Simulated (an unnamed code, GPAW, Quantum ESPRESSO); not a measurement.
# Angle-resolved view of bilayer GaSe

Wanted: the bands by layer, the work function or ionisation potential, and valence spectra of bilayer GaSe.

From the literature, measured:
- Band energy, valence band maximum against Fermi level, 3 tetralayers: -1.3 eV (ARPES, 60 eV photons; MBE grown on bilayer graphene; 300 K; relative to Fermi level, so depends on doping and band alignment with the graphene substrate). “Tunable Quasiparticle Band Gap in Few Layer GaSe/graphene Van der Waals Heterostructures”, 2017, arxiv:1707.01288.

Program: unnamed code, Quantum ESPRESSO 7.5 and GPAW 26.7.0. Level of theory: DFT, PBE, plane-wave PAW, default files, scalar-relativistic, in the first sound run; inputs show where later runs differ. Results are calculated unless marked as measured.

The database entry behind the starting cell differs from later determinations by our own check (a about 0.4 % short), so it need not match the best structure at ambient conditions.

## (1) The starting structure

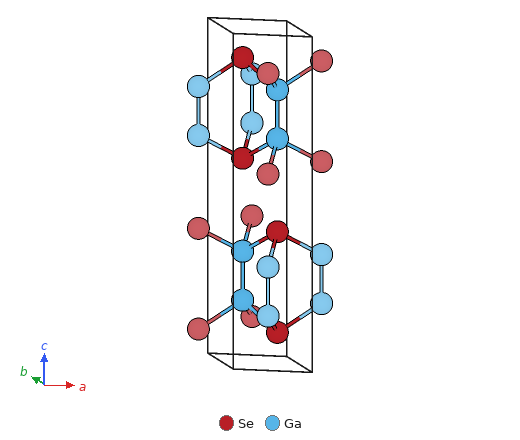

Start, viewed slightly off an axis; selenium red, gallium blue. Some periodic images of atoms are drawn too.

## (2) The crystal that the slab is cut from

The crystal itself, as given and without relaxation, is the reference for what the surface changes.

input.yaml reads:

```yaml
crystal:
  lattice:
    - [3.742, 0.0, 0.0]
    - [-1.871, 3.240667061, 0.0]
    - [0.0, 0.0, 15.919]
  atoms:
    - { symbol: Se, position: [0.6666666667, 0.3333333333, 0.4] }
    - { symbol: Se, position: [0.3333333333, 0.6666666667, 0.9] }
    - { symbol: Se, position: [0.6666666667, 0.3333333333, 0.1] }
    - { symbol: Se, position: [0.3333333333, 0.6666666667, 0.6] }
    - { symbol: Ga, position: [0.6666666667, 0.3333333333, 0.823] }
    - { symbol: Ga, position: [0.3333333333, 0.6666666667, 0.323] }
    - { symbol: Ga, position: [0.6666666667, 0.3333333333, 0.677] }
    - { symbol: Ga, position: [0.3333333333, 0.6666666667, 0.177] }
kpoints:
  mp_grid: { grid: [12, 12, 2] }
scf:
  occupations: { method: fermi_dirac, width: 0.02 }
  n_extra_bands: 12
hamiltonian:
  xc: pbe
  pseudopotentials: { kind: paw }
output:
  forces: true
  stress: true
  efg: { contact_densities: true }
  dos:
    projected: true
    de: 0.05
    e_range: [-30, 12]
    nscf_kmesh: { grid: [12, 12, 4] }
```

Launch:

```bash
$ dft run input.yaml --threads 8 --pin off --max-ram 22528MiB --backend cpu --events-out ev --progress --plain --runs-dir out
```

Numbers of over 12 decimals in the logs are rounded to 6 here.

Log:

```text
scf.n_extra_bands = 12 over 58 filled bands (N_el = 116.0): the run solves 70 bands
Engine: dft, aarch64-unknown-linux-gnu
Pseudopotentials: kind: paw
Pseudopotential: Se, paw, valence charge 16, recommended cutoff 420 eV (normal), Se.paw
Pseudopotential: Ga, paw, valence charge 13, recommended cutoff 420 eV (normal), Ga.paw
Functional definition: PBE
  parameter kappa = 0.804
  parameter beta = 0.066725
  exchange = pbe_x(kappa = kappa, mu = beta*pi^2/3)
  correlation = pbe_c(beta = beta)
Crystal: 8 atoms, lattice volume = 193.043 Å³
Basis set: ecut = 420 eV, 3797 PW (Γ), exchange–correlation on 54×54×216 points (8 copies of the dense FFT grid, shifted against one another)
Bands: 70, of which v1, the nominal top of the filled ones, is band 58 counted from 1 (57 counted from 0)
Symmetry: 24 space group operations
Space group: P63/mmc (ITA 194), of the structure as read, at distance tolerance 5.8e-5 Å
k-points: 38 of 288
Non-local potential: Se, projectors of the file, l = 0: 2, l = 1: 2, l = 2: 3, l = 3: 1
Non-local potential: Ga, projectors of the file, l = 0: 2, l = 1: 2, l = 2: 3, l = 3: 1
PAW form: soft (Blöchl's): semilocal exchange-correlation on the pseudo side does not see the compensation charge
PAW one-centre angular grid: Se, 590 points (default); XC on 64 Gauss nodes
PAW one-centre angular grid: Ga, 590 points (default); XC on 64 Gauss nodes
Initial density: superposition of atomic densities (neutral atoms: chi_scale 0, normalization atom), corrected by the library's trained network
Initial wavefunctions: pseudopotential atomic-orbital guess
Functional: x = pbe(κ = 0.804, μ = 0.219515), c = pbe(β = 0.066725)
SCF iter   1: F=—  HF=-37012.848288 eV  |F-HF|=—  |Δ(HF+E_count)|=         —  Δρ=1.50e-3  dr2=4.77e-3  ethr=1.77e-3  ⟨swp⟩=6.0  Hψ=9621  notcnv=0  defer=3
preconditioner: auto → Resta (q_TF=auto, 2.506 Å⁻¹)  ε∞=3.5  [insulator: Δε(μ)=1.216 eV  Ē_g=14.647 eV  σ=0.020 eV  W_gap=1.00  n_scr=66 (ndim 8)  ℏωp=23.3 eV  f_vac=0.088  D(μ)=0.00/eV (n_scr^D=0)  ε∞_Penn≈3.5]
SCF iter   2: F=—  HF=-37012.848130 eV  |F-HF|=—  |Δ(HF+E_count)|=   1.57e-4  Δρ=8.11e-4  dr2=1.00e-3  ethr=4.11e-6  ⟨swp⟩=2.1  Hψ=5315  notcnv=0  defer=202
SCF iter   3: F=—  HF=-37012.848334 eV  |F-HF|=—  |Δ(HF+E_count)|=   2.04e-4  Δρ=2.27e-4  dr2=1.85e-4  ethr=8.62e-7  ⟨swp⟩=2.0  Hψ=4640  notcnv=0  defer=202
SCF iter   4: F=—  HF=-37012.848303 eV  |F-HF|=—  |Δ(HF+E_count)|=   3.04e-5  Δρ=7.28e-5  dr2=1.05e-5  ethr=1.59e-7  ⟨swp⟩=2.0  Hψ=4600  notcnv=0  defer=202
SCF iter   5: F=—  HF=-37012.848331 eV  |F-HF|=—  |Δ(HF+E_count)|=   2.81e-5  Δρ=2.27e-5  dr2=1.00e-6  ethr=9.04e-9  ⟨swp⟩=2.0  Hψ=4600  notcnv=0  defer=202
SCF iter   6: F=—  HF=-37012.848332 eV  |F-HF|=—  |Δ(HF+E_count)|=   9.99e-7  Δρ=1.44e-5  dr2=4.34e-7  ethr=8.62e-10  ⟨swp⟩=2.0  Hψ=4600  notcnv=0  defer=202
SCF iter   7: F=-37012.848332 eV  HF=-37012.848332 eV  |F-HF|=2.69e-8  |Δ(HF+E_count)|=   1.79e-7  Δρ=4.49e-6  dr2=3.68e-8  ethr=8.62e-11  ⟨swp⟩=7.1  Hψ=12324  notcnv=0
SCF 1 converged in 7 iterations: F = -37012.848332 eV  dr2 = 3.68e-8
  greatest PAW one-centre occupation: 1.000 electrons in one spin orbital (limit 2), on the Se atom at site 2 (counted from 0), in its partial waves of l = 2
NSCF: frozen V_eff on 57 k-points
SCF converged after 7 iterations
Free energy (F): -37012.848332 eV
Harris-Foulkes:  -37012.848332 eV  (|F-HF|=2.69e-8)
Internal energy: -37012.848332 eV  (E = F + TS)
E sigma→0 (E₀):  -37012.848332 eV
Fermi energy:    8.014921 eV
--- Per-component energies (eV) ---
  E_band       = -1842.596470
  E_kinetic    = 936.981475
  E_local      = -18705.476774  (includes V_loc(G=0)·N_el)
  E_nonlocal   = -685.421453
  E_hartree    = 9000.694334
  E_xc         = -693.812068
  E_vxc        = -625.229672  (∫ρ·V_xc dr)
  E_paw        = -15598.070422  (= ΣΔE_a)
  E_vpaw       = -764.844914  (= ΣTr[D̂ρ^β])
  E_aug_tail   = -0.002839  (compensation charges beyond the density's cutoff)
  E_ewald      = -11267.740585
  E_smearing   = -0.000000  (= −TS)
  E_closure    = 0.000000  (closes the sum)
  Σ components = -37012.848332   (vs F -37012.848332, Δ=0.00e0)
--- Forces (eV/Å), atoms counted from 1 ---
  atom   1  Se     0.00000000    -0.00000000    -0.25440222
  atom   2  Se    -0.00000000     0.00000000    -0.25440222
  atom   3  Se    -0.00000000    -0.00000000     0.25440222
  atom   4  Se    -0.00000000     0.00000000     0.25440222
  atom   5  Ga     0.00000000     0.00000000     1.24334169
  atom   6  Ga    -0.00000000     0.00000000     1.24334169
  atom   7  Ga     0.00000000     0.00000000    -1.24334169
  atom   8  Ga    -0.00000000     0.00000000    -1.24334169
  max |Σ_I F_I| component: 1.62e-17 eV/Å
--- Stress (GPa, compression-positive) ---
        2.022930       0.000000       0.000000
       -0.000000       2.022930       0.000000
        0.000000       0.000000       4.875806
  P = ⅓ Tr σ = 2.9739 GPa (29.739 kbar)
--- PAW observables at the nuclei: V_zz in 10²¹ V/m², potentials from the cell's mean, atoms counted from 1 ---
  atom   1  Se V_zz =    -7.212643   η = 0.0000   by run symmetry: allowed
            electrostatic potential = -4709.343219 V   contact ρ = 262886.599268 e/Å³
  atom   2  Se V_zz =    -7.212643   η = 0.0000   by run symmetry: allowed
            electrostatic potential = -4709.343219 V   contact ρ = 262886.599268 e/Å³
  atom   3  Se V_zz =    -7.212643   η = 0.0000   by run symmetry: allowed
            electrostatic potential = -4709.343219 V   contact ρ = 262886.599268 e/Å³
  atom   4  Se V_zz =    -7.212643   η = 0.0000   by run symmetry: allowed
            electrostatic potential = -4709.343219 V   contact ρ = 262886.599268 e/Å³
  atom   5  Ga V_zz =    -9.469744   η = 0.0000   by run symmetry: allowed
            electrostatic potential = -4129.805835 V   contact ρ = 187422.515469 e/Å³
  atom   6  Ga V_zz =    -9.469744   η = 0.0000   by run symmetry: allowed
            electrostatic potential = -4129.805835 V   contact ρ = 187422.515469 e/Å³
  atom   7  Ga V_zz =    -9.469744   η = 0.0000   by run symmetry: allowed
            electrostatic potential = -4129.805835 V   contact ρ = 187422.515469 e/Å³
  atom   8  Ga V_zz =    -9.469744   η = 0.0000   by run symmetry: allowed
            electrostatic potential = -4129.805835 V   contact ρ = 187422.515469 e/Å³
--- Band table (eV; the first three rows and the last of 38) ---
  k-point 0: bands = [... 54 lower, 6.3635, 6.5045, 6.5045, 7.4098, 8.6242, 9.6441, 9.9203, 9.9972, ... 8 higher]
  k-point 1: bands = [... 54 lower, 6.4610, 6.4610, 6.5429, 6.5429, 9.2558, 9.2558, 9.9562, 9.9562, ... 8 higher]
  k-point 2: bands = [... 54 lower, 6.2369, 6.2506, 6.4067, 7.3413, 9.2007, 9.9758, 10.3201, 10.4318, ... 8 higher]
  k-point 37: bands = [... 54 lower, 4.7088, 4.7088, 5.5059, 5.5059, 9.0188, 9.0188, 10.0594, 10.0594, ... 8 higher]
```

Wall time 15 s (8 threads of Arm Neoverse N1, shared host); peak memory 1.1 GiB.

The column dr2 measures how far the density is from self-consistency, as an energy; F and HF (Harris–Foulkes) agree once it is small.

This step gave:

```yaml
free_energy: -37012.8483 eV
fermi_energy: 8.015 eV
symmetry_operations: 24
pressure: 2.974 GPa
gap_on_the_k_mesh: 1.214 eV
zero_of_energy: valence-band maximum
share_of_occupied_states_in_no_projected_shell: 0.0029 of the occupied states in the window
```

The spectra weight each projected shell by its atomic cross section (Dirac–Hartree–Slater) and angular factor, for linear light with the analyser at 30° from the polarisation. Broadening, on top of any smearing of the DOS itself: a Gaussian of 0.2 eV and a Lorentzian of 0.2 eV plus 0.03 times the binding energy (full widths), Fermi edge at 300 K. Curves are cut 10 eV under the photon energy, above any shell that the free atom's threshold puts out of reach, or at the lower edge of the window: 11.2 eV at 21.2 eV, 16.7 eV at 40.8 eV, 16.7 eV at 1486.7 eV, 16.7 eV at 5414.7 eV and 16.7 eV at 8047.8 eV. Dipole terms alone, which is rough above 3 keV; no background, satellites or final-state effects.

How the area divides among the shells (%):

| shell | 21.2 eV | 40.8 eV | 1486.7 eV | 5414.7 eV | 8047.8 eV |
| --- | --- | --- | --- | --- | --- |
| Se 4s | 0.0 | 5.5 | 11.5 | 40.3 | 49.9 |
| Se 4p | 94.3 | 22.1 | 16.3 | 24.0 | 20.7 |
| Ga 4s | 0.1 | 3.3 | 4.1 | 13.6 | 16.5 |
| Ga 4p | 5.6 | 1.9 | 2.1 | 2.6 | 2.2 |
| Ga 3d | 0.0 | 67.3 | 66.1 | 19.5 | 10.7 |

Cross sections used, in Mb an electron:

| shell | 21.2 eV | 40.8 eV | 1486.7 eV | 5414.7 eV | 8047.8 eV |
| --- | --- | --- | --- | --- | --- |
| Se 4s | - | 0.075 | 0.0011 | 8.1e-5 | 3.3e-5 |
| Se 4p | 2.0 | 0.14 | 6.9e-4 | 2.4e-5 | 7.5e-6 |
| Ga 4s | 0.0091 | 0.067 | 5.8e-4 | 4.1e-5 | 1.6e-5 |
| Ga 4p | 0.35 | 0.035 | 2.1e-4 | 6.6e-6 | 1.9e-6 |
| Ga 3d | - | 0.40 | 0.0015 | 1.1e-5 | 2.2e-6 |

## (3) Relaxing the atoms

System of this step: GaSe. The cell holds 8 atoms: 4 Se and 4 Ga. Its edges and angles: a = 3.742 Å, b = 3.742 Å, c = 27.735 Å, α = 90.0°, β = 90.0°, γ = 120.0°. It derives from GaSe. How the cell was made: sheets cut from a layered crystal; 2 sheets. Regions: L1, 1 atom (1 Se); L2, 1 atom (1 Ga); L3, 1 atom (1 Ga); rest, 5 atoms (3 Se and 2 Ga). Vacuum lies along c.

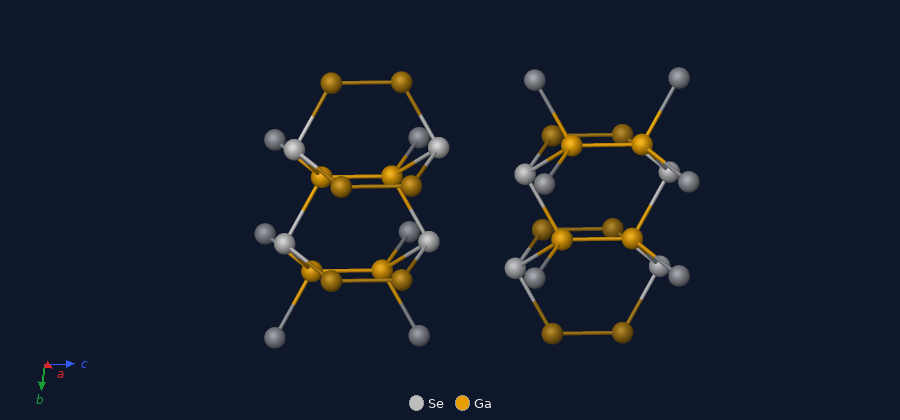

The cell of this step (selenium light grey, gallium orange). 1×2×1 cells are drawn. Some periodic images of atoms are drawn too.

Levels and vacuum steps follow bond lengths, so the atoms are relaxed first. A dispersion term is on, which sets the spacing of the sheets.

input.yaml reads:

```yaml
crystal:
  lattice:
    - [3.742, 0.0, 0.0]
    - [-1.871, 3.240667061, 0.0]
    - [0.0, 0.0, 27.7352]
  atoms:
    - { symbol: Se, position: [0.333333333, 0.666666667, 0.729585509] }
    - { symbol: Ga, position: [0.666666667, 0.333333333, 0.685390298] }
    - { symbol: Ga, position: [0.666666667, 0.333333333, 0.601591588] }
    - { symbol: Se, position: [0.333333333, 0.666666667, 0.557396377] }
    - { symbol: Se, position: [0.666666667, 0.333333333, 0.442603623] }
    - { symbol: Ga, position: [0.333333333, 0.666666667, 0.398408412] }
    - { symbol: Ga, position: [0.333333333, 0.666666667, 0.314609702] }
    - { symbol: Se, position: [0.666666667, 0.333333333, 0.270414491] }
kpoints:
  mp_grid: { grid: [6, 6, 1] }
scf:
  occupations: { method: fermi_dirac, width: 0.02 }
  n_extra_bands: 8
hamiltonian:
  xc: pbe
  pseudopotentials: { kind: paw }
  dispersion: d3bj
output:
  forces: true
  write_potential: true
  volumetric_format: []
relax:
  f_tol: 0.03
  max_steps: 45
```

Log:

```text
[...]
Crystal: 8 atoms, lattice volume = 336.333 Å³
Basis set: ecut = 420 eV, 6597 PW (Γ), exchange–correlation on 54×54×384 points (8 copies of the dense FFT grid, shifted against one another)
Bands: 66, of which v1, the nominal top of the filled ones, is band 58 counted from 1 (57 counted from 0)
Symmetry: 12 space group operations
[...]
k-points: 7 of 36
[...]
SCF iter   1: F=—  HF=-37014.956831 eV  |F-HF|=—  |Δ(HF+E_count)|=         —  Δρ=1.27e-3  dr2=1.54e-2  ethr=1.77e-3  ⟨swp⟩=7.4  Hψ=1942  notcnv=0
[...]
SCF iter   6: F=-37014.956051 eV  HF=-37014.956052 eV  |F-HF|=3.35e-7  |Δ(HF+E_count)|=   5.11e-6  Δρ=1.49e-5  dr2=6.76e-7  ethr=6.29e-9  ⟨swp⟩=8.3  Hψ=3861  notcnv=0
SCF 1 converged in 6 iterations: F = -37014.956051 eV  dr2 = 6.76e-7
[...]
relax step   1: F+E_penalty+E_count = -37014.95605134 eV  Δ(F+E_penalty+E_count) = +0.000e0 eV  max|allowed force component| = 1.238e0 eV/Å  Δτ_max = 0.0000 Å  (6 SCF iters, dr2 threshold 2.25e-5 eV, accepted)
[...]
iter 1 solved again at ethr=5.74e-6 eV; its pass at ethr=3.10e-3 eV (dr2=6.66e-3 eV) is discarded
[...]
SCF iter   5: F=-37015.070555 eV  HF=-37015.070592 eV  |F-HF|=3.71e-5  |Δ(HF+E_count)|=   1.00e-5  Δρ=4.58e-5  dr2=4.01e-5  ethr=2.98e-8  ⟨swp⟩=11.4  Hψ=4830  notcnv=0
SCF 2 converged in 5 iterations: F = -37015.070555 eV  dr2 = 4.01e-5
relax step   2: F+E_penalty+E_count = -37015.07055498 eV  Δ(F+E_penalty+E_count) = -1.145e-1 eV  max|allowed force component| = 2.196e-1 eV/Å  Δτ_max = 0.0447 Å  (5 SCF iters, dr2 threshold 9.58e-5 eV, accepted)
SCF iter   1: F=—  HF=-37015.082094 eV  |F-HF|=—  |Δ(HF+E_count)|=         —  Δρ=2.23e-3  dr2=8.94e-3  ethr=7.27e-5  ⟨swp⟩=4.6  Hψ=1105  notcnv=0  defer=26
[...]
SCF iter   6: F=-37015.081775 eV  HF=-37015.081775 eV  |F-HF|=6.10e-7  |Δ(HF+E_count)|=   2.58e-6  Δρ=1.64e-5  dr2=7.78e-7  ethr=2.60e-9  ⟨swp⟩=10.1  Hψ=4521  notcnv=0
SCF 3 converged in 6 iterations: F = -37015.081775 eV  dr2 = 7.78e-7
relax step   3: F+E_penalty+E_count = -37015.08177451 eV  Δ(F+E_penalty+E_count) = -1.122e-2 eV  max|allowed force component| = 1.562e-2 eV/Å  Δτ_max = 0.0501 Å  (6 SCF iters, dr2 threshold 3.01e-6 eV, accepted)
[...]
SCF iter   3: F=-37015.081775 eV  HF=-37015.081775 eV  |F-HF|=9.25e-8  |Δ(HF+E_count)|=   8.53e-8  Δρ=4.62e-6  dr2=8.74e-8  ethr=8.62e-11  ⟨swp⟩=8.1  Hψ=3051  notcnv=0
SCF 4 converged in 3 iterations: F = -37015.081775 eV  dr2 = 8.74e-8
relax step   4: F+E_penalty+E_count = -37015.08177520 eV  Δ(F+E_penalty+E_count) = -6.895e-7 eV  max|allowed force component| = 1.576e-2 eV/Å  Δτ_max = 0.0000 Å  (3 SCF iters, accepted)
NSCF: frozen V_eff on 7 k-points
the band table was solved once a step of the walk had ended and its energy, with any forces and stress, was formed, with the checks that follow a solve (2050 applications of the Hamiltonian). They found nothing against the state; the energy, forces and stress were not computed again (output.eigenvalues in the input reference)
SCF converged after 3 iterations
Free energy (F): -37015.081775 eV
[...]
Internal energy: -37015.081775 eV  (E = F + TS)
E sigma→0 (E₀):  -37015.081775 eV
Fermi energy:    2.534794 eV
[...]
--- Forces (eV/Å), atoms counted from 1 ---
  atom   1  Se     0.00000000    -0.00000000    -0.01158768
  atom   2  Ga    -0.00000000     0.00000000     0.01575960
  atom   3  Ga     0.00000000     0.00000000    -0.00634658
  atom   4  Se     0.00000000    -0.00000000     0.00953004
  atom   5  Se     0.00000000     0.00000000    -0.00953004
  atom   6  Ga     0.00000000    -0.00000000     0.00634658
  atom   7  Ga    -0.00000000    -0.00000000    -0.01575960
  atom   8  Se     0.00000000     0.00000000     0.01158768
  max |Σ_I F_I| component: 3.47e-18 eV/Å
--- Band table (eV; the first three rows and the last of 7) ---
  k-point 0: bands = [... 54 lower, 1.0213, 1.0681, 1.0681, 1.6607, 3.3964, 3.9482, 4.5060, 4.5548, ... 4 higher]
  k-point 1: bands = [... 54 lower, 0.6350, 0.7036, 1.1456, 1.6297, 4.5349, 4.6720, 4.7803, 4.9771, ... 4 higher]
  k-point 2: bands = [... 54 lower, 0.0226, 0.1090, 0.7756, 0.8429, 3.7317, 4.0457, 4.0734, 4.3049, ... 4 higher]
  k-point 6: bands = [... 54 lower, -0.2742, -0.2742, 0.0669, 0.0669, 3.7429, 4.0588, 4.7347, 4.7347, ... 4 higher]
--- Relaxed structure (4 steps of the walk, 4 accepted, 0 SCFs on fresh bases) ---
  F+E_penalty+E_count = -37015.08177520 eV   max|allowed force component| = 1.576e-2 eV/Å
  atoms:
    - { symbol: Se, position: [0.333333, 0.666667, 0.731312] }
    - { symbol: Ga, position: [0.666667, 0.333333, 0.688227] }
    - { symbol: Ga, position: [0.666667, 0.333333, 0.600160] }
    - { symbol: Se, position: [0.333333, 0.666667, 0.557195] }
    - { symbol: Se, position: [0.666667, 0.333333, 0.442805] }
    - { symbol: Ga, position: [0.333333, 0.666667, 0.399840] }
    - { symbol: Ga, position: [0.333333, 0.666667, 0.311773] }
    - { symbol: Se, position: [0.666667, 0.333333, 0.268688] }
```

It took 7.3 s on 8 threads; peak memory 1 GiB; 54 s of CPU time.

Relaxation path:

| step | energy less that of the first step (eV) | largest force component (eV/Å) |
| --- | --- | --- |
| 1 | 0.0000 | 1.2381 |
| 2 | -0.1145 | 0.2196 |
| 3 | -0.1257 | 0.0156 |
| 4 | -0.1257 | 0.0158 |

The run keeps the 12 symmetry operations that it works with, so distortions that break them were not tested.

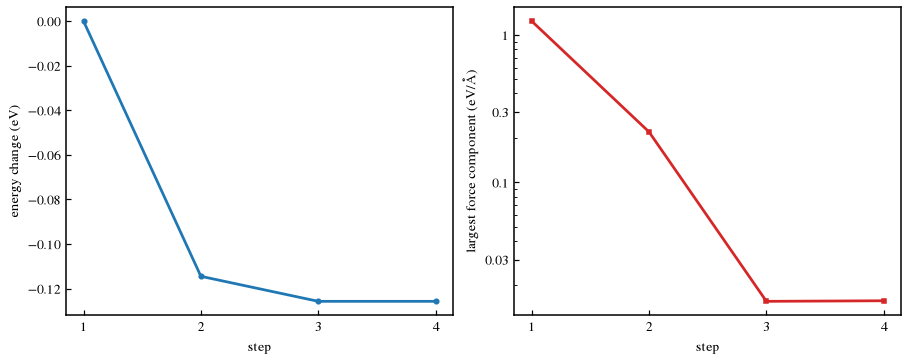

Energy and largest force along the relaxation.

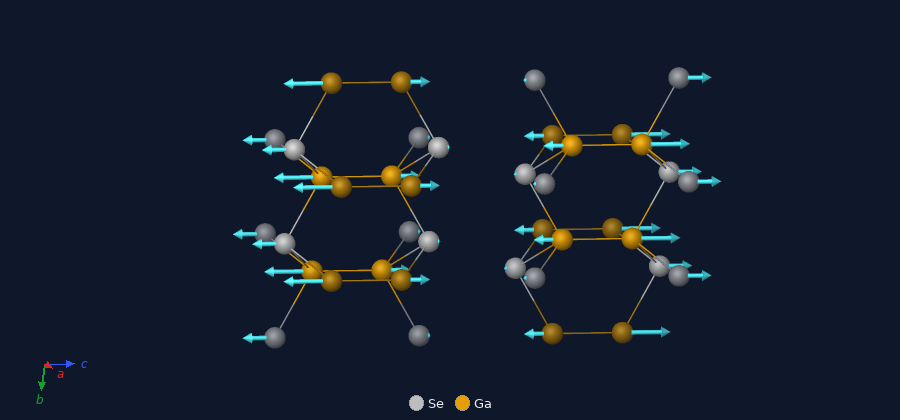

Displacements in the relaxation, exaggerated; the longest in the cell stands for 0.08 Å. 1×2×1 cells are drawn. Some periodic images of atoms are drawn too.

The atoms that moved most (Å):

| atom | dx | dy | dz | length |
| --- | --- | --- | --- | --- |
| Ga2 | 0.000 | 0.000 | 0.079 | 0.079 |
| Ga7 | 0.000 | 0.000 | -0.079 | 0.079 |
| Se8 | 0.000 | 0.000 | -0.048 | 0.048 |
| Se1 | 0.000 | 0.000 | 0.048 | 0.048 |
| Ga6 | 0.000 | 0.000 | 0.040 | 0.040 |
| Ga3 | 0.000 | 0.000 | -0.040 | 0.040 |
| Se4 | 0.000 | 0.000 | -0.006 | 0.006 |
| Se5 | 0.000 | 0.000 | 0.006 | 0.006 |

This step gave:

```yaml
free_energy: -37015.0818 eV
fermi_energy: 2.535 eV
symmetry_operations: 12
gap_on_the_k_mesh: 1.736 eV
ionisation_potential_upper_face: 5.539 eV
upper_vacuum_level_less_the_lowest_empty_level_kohn_sham_affinity: 3.803 eV
ionisation_potential_lower_face: 5.539 eV
```

The relaxation ends 16 meV an atom lower, with a largest force component of 0.016 eV/Å.

(Part 1 of 7 ends here.)

[Logs are printed without paths, hosts, clocks, repeated set-up lines and the standing remarks that a program may print on its own settings, such as how far it seeks lower states.]

[Hosts, paths, dates, database ids (printed as entryN), source tags and the programs' standing remarks are cut or masked in the printed files.]

[Maps of the electrostatic potential energy from the unnamed code leave out the sawtooth potential of an applied field or a dipole correction, so their vacuum need not be flat; work functions include it.]
